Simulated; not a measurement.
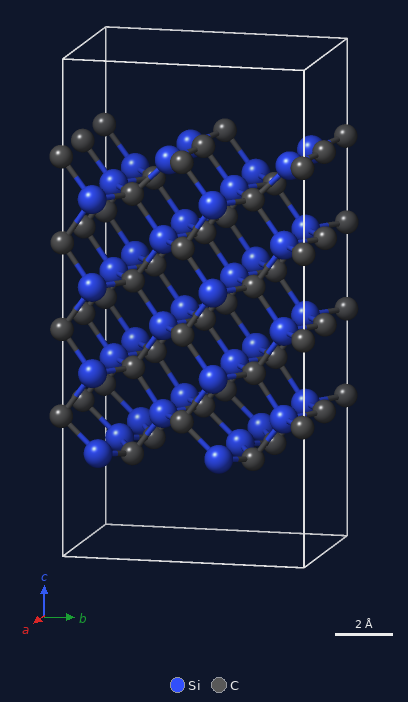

*The structure as given in the input (ball-and-stick view of the 2 × 2 repeat of the cell, with the vacuum cut short, seen slightly off an axis).*

SiC: single-point calculation

The run: single-point calculation of SiC (slab, 16 atoms in the cell). Method and program: DFT, PBE, plane waves, PAW, no spin polarisation.

The structure derives from a Materials Project entry.

### Input file
```yaml
crystal:
  lattice:
    - [3.0969339126, 0.0, 0.0]
    - [0.0, 4.379725941, 0.0]
    - [0.0, 0.0, 25.8392686942]
  atoms:
    - { symbol: Si, position: [0.0, 0.293997131, 0.2999668935] }
    - { symbol: C, position: [0.5, 0.4883834721, 0.2906045711] }
    - { symbol: Si, position: [0.5, 0.7444311837, 0.348080494] }
    - { symbol: C, position: [0.0, -0.0113891743, 0.3495666604] }
    - { symbol: Si, position: [0.0, 0.2473075502, 0.4105339396] }
    - { symbol: C, position: [0.5, 0.4974394425, 0.4099789758] }
    - { symbol: Si, position: [0.5, 0.7449349928, 0.4698836749] }
    - { symbol: C, position: [0.0, -0.0051015742, 0.469983103] }
    - { symbol: Si, position: [0.0, 0.2449347507, 0.5301163049] }
    - { symbol: C, position: [0.5, 0.4948980652, 0.5300169079] }
    - { symbol: Si, position: [0.5, 0.7473070108, 0.5894660286] }
    - { symbol: C, position: [0.0, -0.0025610286, 0.590021022] }
    - { symbol: Si, position: [0.0, 0.2444302342, 0.65191951] }
    - { symbol: C, position: [0.5, 0.4886098037, 0.6504333352] }
    - { symbol: Si, position: [0.5, 0.7939957508, 0.7000331108] }
    - { symbol: C, position: [0.0, -0.0116176108, 0.7093954682] }
basis:
  ecutwfc: 420
kpoints:
  mp_grid: { grid: [4, 3, 1] }
hamiltonian:
  xc: pbe
scf:
  occupations: { method: gaussian, width: 0.05 }
  mixing: { algorithm: broyden, beta: 0.3 }
output:
  forces: true
  eigenvalues: true
efield:
  axis: 3
  dipole_correction: true
  ramp_width: 0.04
```

Launch command:
```bash
dft run input.yaml --threads 4 --pin off --max-ram 8192MiB --backend cpu --events-out ev --progress --plain --runs-dir out
```

### What the program printed
```
Engine: dft, x86_64-unknown-linux-gnu
Pseudopotentials: kind: paw
Pseudopotential: Si, paw, valence charge 4, recommended cutoff 420 eV (normal), Si.paw
Pseudopotential: C, paw, valence charge 4, recommended cutoff 420 eV (normal), C.paw
Functional definition: PBE
  parameter kappa = 0.804
  parameter beta = 0.06672455060314922
  exchange = pbe_x(kappa = kappa, mu = beta*pi^2/3)
  correlation = pbe_c(beta = beta)
Crystal: 16 atoms, lattice volume = 350.477 Å³
Basis set: ecut = 420 eV, 6823 PW (Γ), exchange–correlation on 48×60×360 points (8 copies of the dense FFT grid, shifted against one another)
Bands: 48, of which v1, the nominal top of the filled ones, is band 32 counted from 1 (31 counted from 0)
Symmetry: 2 space group operations
k-points: 6 of 12 (time reversal used)
Non-local potential: Si, projectors of the file, l = 0: 2, l = 1: 2, l = 2: 2
Non-local potential: C, projectors of the file, l = 0: 2, l = 1: 2, l = 2: 1
PAW form: soft (Blöchl's): semilocal exchange-correlation on the pseudo side does not see the compensation charge
PAW one-centre angular grid: Si, 110 points (default); XC on 64 Gauss nodes
PAW one-centre angular grid: C, 110 points (default); XC on 64 Gauss nodes
Initial density: superposition of atomic densities (neutral atoms: chi_scale 0, normalization atom), corrected by the library's trained network
Initial wavefunctions: pseudopotential atomic-orbital guess
Functional: x = pbe(κ = 0.804, μ = 0.2195149727645171), c = pbe(β = 0.06672455060314922)
SCF iter   1: F=—  HF=-7092.182164 eV  |F-HF|=—  |Δ(HF+E_count)|=         —  Δρ=4.48e-3  dr2=1.02e-1  ethr=1.77e-3  p=-0.000 e·Å  D=-4.03e-7 V/Å  ΔV_dip=0.00 eV  dr2_dipole=6.88e-9  V_vac-E_F(+/−)=5.31/5.31 eV  ⟨swp⟩=9.2  Hψ=1770  notcnv=0  defer=27
efield: sawtooth ramp at fractional position 0.9800 (placed from the atoms, in the widest stretch of the axis that holds none; the zero of the levels goes with the place), width 0.0400; the density the first Hamiltonian is built on has a dipole p = -0.000 e·Å; the dipole correction subtracts the counter field D = -4.03e-7 V/Å, which shifts the + side's vacuum level by +0.00 eV against the − side's; the planar-averaged density in the ramp window peaks in size at 7.0e-6 e/Å³
preconditioner: auto → Resta (q_TF=auto, 2.055 Å⁻¹)  ε∞=3.0  [insulator: Δε(μ)=0.539 eV  Ē_g=11.200 eV  σ=0.050 eV  W_gap=1.00  n_scr=48 (ndim 8)  ℏωp=15.9 eV  f_vac=0.458  D(μ)=0.00/eV (n_scr^D=0)  ε∞_Penn≈3.0  vacuum switching on, ρ_ref=9.1e-3 e/Å³]
SCF iter   2: F=—  HF=-7092.165016 eV  |F-HF|=—  |Δ(HF+E_count)|=   1.71e-2  Δρ=2.62e-3  dr2=3.14e-2  ethr=1.60e-4  p=0.000 e·Å  D=6.95e-6 V/Å  ΔV_dip=-0.00 eV  dr2_dipole=2.97e-8  V_vac-E_F(+/−)=5.31/5.31 eV  ⟨swp⟩=2.5  Hψ=483  notcnv=0  defer=50  κ⁻¹=1.0e0(r=1)
SCF iter   3: F=—  HF=-7092.161491 eV  |F-HF|=—  |Δ(HF+E_count)|=   3.53e-3  Δρ=1.36e-3  dr2=6.20e-3  ethr=4.91e-5  p=-0.000 e·Å  D=-2.12e-5 V/Å  ΔV_dip=0.00 eV  dr2_dipole=4.28e-8  V_vac-E_F(+/−)=5.31/5.31 eV  ⟨swp⟩=2.7  Hψ=391  notcnv=0  defer=50  κ⁻¹=1.0e-1(r=2)
SCF iter   4: F=—  HF=-7092.161770 eV  |F-HF|=—  |Δ(HF+E_count)|=   2.79e-4  Δρ=6.40e-4  dr2=1.40e-3  ethr=9.69e-6  p=0.000 e·Å  D=1.01e-5 V/Å  ΔV_dip=-0.00 eV  dr2_dipole=8.34e-9  V_vac-E_F(+/−)=5.32/5.32 eV  ⟨swp⟩=2.3  Hψ=338  notcnv=0  defer=50  κ⁻¹=1.3e-2(r=3)
SCF iter   5: F=—  HF=-7092.162122 eV  |F-HF|=—  |Δ(HF+E_count)|=   3.52e-4  Δρ=1.85e-4  dr2=1.09e-4  ethr=2.18e-6  p=-0.000 e·Å  D=-6.23e-6 V/Å  ΔV_dip=0.00 eV  dr2_dipole=4.33e-9  V_vac-E_F(+/−)=5.34/5.34 eV  ⟨swp⟩=2.3  Hψ=410  notcnv=0  defer=50  κ⁻¹=3.4e-4(r=4)
SCF iter   6: F=—  HF=-7092.162154 eV  |F-HF|=—  |Δ(HF+E_count)|=   3.25e-5  Δρ=7.58e-5  dr2=2.60e-5  ethr=1.71e-7  p=0.000 e·Å  D=4.45e-6 V/Å  ΔV_dip=-0.00 eV  dr2_dipole=3.15e-9  V_vac-E_F(+/−)=5.35/5.35 eV  ⟨swp⟩=2.2  Hψ=411  notcnv=0  defer=50  κ⁻¹=1.3e-4(r=5)
SCF iter   7: F=—  HF=-7092.162145 eV  |F-HF|=—  |Δ(HF+E_count)|=   9.51e-6  Δρ=4.10e-5  dr2=3.76e-6  ethr=4.07e-8  p=-0.000 e·Å  D=-2.47e-6 V/Å  ΔV_dip=0.00 eV  dr2_dipole=3.41e-10  V_vac-E_F(+/−)=5.35/5.35 eV  ⟨swp⟩=2.0  Hψ=388  notcnv=0  defer=51  κ⁻¹=2.5e-5(r=6)
SCF iter   8: F=—  HF=-7092.162148 eV  |F-HF|=—  |Δ(HF+E_count)|=   3.46e-6  Δρ=9.34e-6  dr2=2.93e-7  ethr=5.87e-9  p=-0.000 e·Å  D=-1.21e-7 V/Å  ΔV_dip=0.00 eV  dr2_dipole=3.06e-11  V_vac-E_F(+/−)=5.35/5.35 eV  ⟨swp⟩=2.2  Hψ=445  notcnv=0  defer=51  κ⁻¹=1.9e-6(r=7)
SCF iter   9: F=-7092.162148 eV  HF=-7092.162148 eV  |F-HF|=2.59e-8  |Δ(HF+E_count)|=   1.12e-7  Δρ=3.99e-6  dr2=4.90e-8  ethr=1.56e-10  p=-0.000 e·Å  D=-9.38e-7 V/Å  ΔV_dip=0.00 eV  dr2_dipole=1.16e-11  V_vac-E_F(+/−)=5.35/5.35 eV  ⟨swp⟩=23.2  Hψ=2130  notcnv=0
SCF 1 converged in 9 iterations: F = -7092.162148 eV  dr2 = 4.90e-8
  greatest PAW one-centre occupation: 0.656 electrons in one spin orbital (limit 2), on the C atom at site 1 (counted from 0), in its partial waves of l = 0
SCF converged after 9 iterations
Stability not checked: this state was not tested for a lower state beside it, because the mixer in use, unlike msr1, does not test its closes by its own steps (another_mixer; see scf.mixing.algorithm and scf.lower_state_search)
Free energy (F): -7092.162148 eV
Harris-Foulkes:  -7092.162148 eV  (|F-HF|=2.59e-8)
Internal energy: -7092.162148 eV  (E = F + TS)
E sigma→0 (E₀):  -7092.162148 eV
Fermi energy:    1.966813 eV
Dipole field:    D = 0.000003 V/Å  (p = 0.000005 e·Å, saw-weighted, corrected)
Work function:   Φ+ = 5.3487 eV   Φ− = 5.3487 eV
Levels:          The Fermi level and band energies are counted from a zero that moves with the ramp; work functions are not
--- Per-component energies (eV) ---
  E_band       = -278.954201
  E_kinetic    = 1073.348856
  E_local      = -33380.879157  (includes V_loc(G=0)·N_el)
  E_nonlocal   = 414.861787
  E_hartree    = 16276.801474
  E_xc         = -838.568413
  E_vxc        = -867.413038  (∫ρ·V_xc dr)
  E_paw        = -4895.585666  (= ΣΔE_a)
  E_vpaw       = -72.455638  (= ΣTr[D̂ρ^β])
  E_aug_tail   = 0.000099  (compensation charges beyond the density's cutoff)
  E_efield     = 0.000000  (sawtooth field / dipole correction)
  E_vefield    = 0.000000  (∫n·V_field dr)
  E_ewald      = 14257.858872
  E_smearing   = -0.000000  (= −TS)
  E_closure    = -0.000000  (closes the sum)
  Σ components = -7092.162148   (vs F -7092.162148, Δ=0.00e0)
--- Forces (eV/Å), atoms counted from 1 ---
  atom   1  Si     0.00000000     0.02714324    -0.00754239
  atom   2  C      0.00000000    -0.02055477     0.02441001
  atom   3  Si     0.00000000     0.01843913    -0.02033599
  atom   4  C      0.00000000    -0.03137932    -0.00736659
  atom   5  Si     0.00000000     0.02313105     0.00938943
  atom   6  C      0.00000000    -0.00591649     0.02346448
  atom   7  Si     0.00000000     0.00598207    -0.01271026
  atom   8  C      0.00000000    -0.01675444    -0.00192312
  atom   9  Si     0.00000000     0.00598975     0.01274551
  atom  10  C      0.00000000    -0.01673586     0.00188426
  atom  11  Si     0.00000000     0.02313233    -0.00935835
  atom  12  C      0.00000000    -0.00592654    -0.02348672
  atom  13  Si     0.00000000     0.01843427     0.02035408
  atom  14  C      0.00000000    -0.03137365     0.00734874
  atom  15  Si     0.00000000     0.02717536     0.00755292
  atom  16  C      0.00000000    -0.02055755    -0.02443121
  max |Σ_I F_I| component: 2.29e-4 eV/Å
--- Band table (eV; the first three rows and the last of 6) ---
  k-point 0: bands = ["-13.8768", "-13.4462", "-12.6625", "-11.4725", "-10.1636", "-9.2855", "-9.0065", "-8.9695", "-6.3681", "-6.0431", "-5.5575", "-4.7480", "-4.0556", "-3.7019", "-3.2206", "-2.9166", "-2.3130", "-1.8245", "-1.6930", "-1.5909", "-1.2962", "-1.1055", "-1.0549", "-0.3882", "0.2252", "0.2719", "0.3270", "0.7184", "1.0630", "1.2323", "1.3688", "1.5404", "3.1290", "3.8176", "4.7112", "4.8057", "4.8887", "6.1704", "6.1990", "6.8646", "7.3671", "7.6265", "7.6918", "7.8633", "8.1321", "8.3286", "8.4961", "8.5857"]
  k-point 1: bands = ["-13.1710", "-12.7599", "-12.0270", "-11.1691", "-10.9623", "-10.8097", "-10.3582", "-10.2025", "-6.4303", "-6.2716", "-5.1142", "-4.9818", "-3.9570", "-3.5989", "-2.3933", "-1.7405", "-1.4511", "-1.2753", "-1.2290", "-1.0983", "-0.7096", "-0.5868", "-0.4288", "-0.2090", "0.0701", "0.1455", "0.1857", "0.3148", "0.3692", "0.3719", "1.3756", "1.4069", "3.9928", "4.2602", "4.7322", "5.0355", "5.7714", "6.6791", "6.9144", "7.1232", "7.1564", "7.4562", "7.6024", "7.7268", "8.1751", "8.4343", "8.5700", "8.5869"]
  k-point 2: bands = ["-13.0815", "-12.6569", "-11.8898", "-10.7321", "-9.5100", "-8.9788", "-8.8640", "-8.8119", "-5.8991", "-5.7251", "-5.5445", "-4.9878", "-4.1282", "-3.8382", "-3.7701", "-3.4246", "-3.0563", "-3.0327", "-2.5752", "-2.3924", "-1.9790", "-1.8094", "-1.7439", "-1.4427", "-1.2468", "-1.1151", "-0.8975", "-0.6390", "-0.3338", "0.2648", "1.1048", "1.1212", "4.0778", "4.1792", "5.0097", "5.0572", "5.3961", "5.8684", "5.9238", "6.5605", "7.2866", "7.4692", "7.5132", "7.8558", "7.9630", "8.0187", "8.4292", "8.6962"]
  k-point 5: bands = ["-10.5424", "-10.5424", "-10.1445", "-10.1445", "-9.5517", "-9.5517", "-8.7907", "-8.7907", "-6.7348", "-6.7348", "-6.3327", "-6.3327", "-5.8281", "-5.8281", "-5.7352", "-5.7352", "-3.1643", "-3.1643", "-2.9343", "-2.9343", "-2.0671", "-2.0671", "-1.6844", "-1.6844", "-0.9896", "-0.9896", "-0.6634", "-0.6634", "-0.2656", "-0.2656", "1.7695", "1.7695", "3.2016", "3.2016", "5.2518", "5.2518", "5.7561", "5.7561", "6.6239", "6.6239", "7.3722", "7.3722", "8.4675", "8.4675", "8.7615", "8.7615", "9.1628", "9.1628"]
```

### Key numbers

```tsv
quantity	value
outcome	converged
electrons treated	64
free energy	−7092.1621 eV
Fermi energy	1.967 eV
gap on the k-point mesh	0.39 eV
largest force (length of the vector)	0.032 eV/Å
hardware	4 threads of Intel Xeon @ 2.50GHz (Skylake/Cascade Lake), 32 GiB of memory available, shared host
wall time	3.2 s (CPU time 12 s)
peak memory	0.71 GiB
```

### Notes

Settings chosen away from the usual ones: kpoints.mp_grid.grid set to [4, 3, 1] (from [9, 6, 1]); scf.mixing.algorithm set to broyden; scf.mixing.beta set to 0.3. These settings are looser than, or depart from, a standard set-up, so the numbers are not reference values for this system.
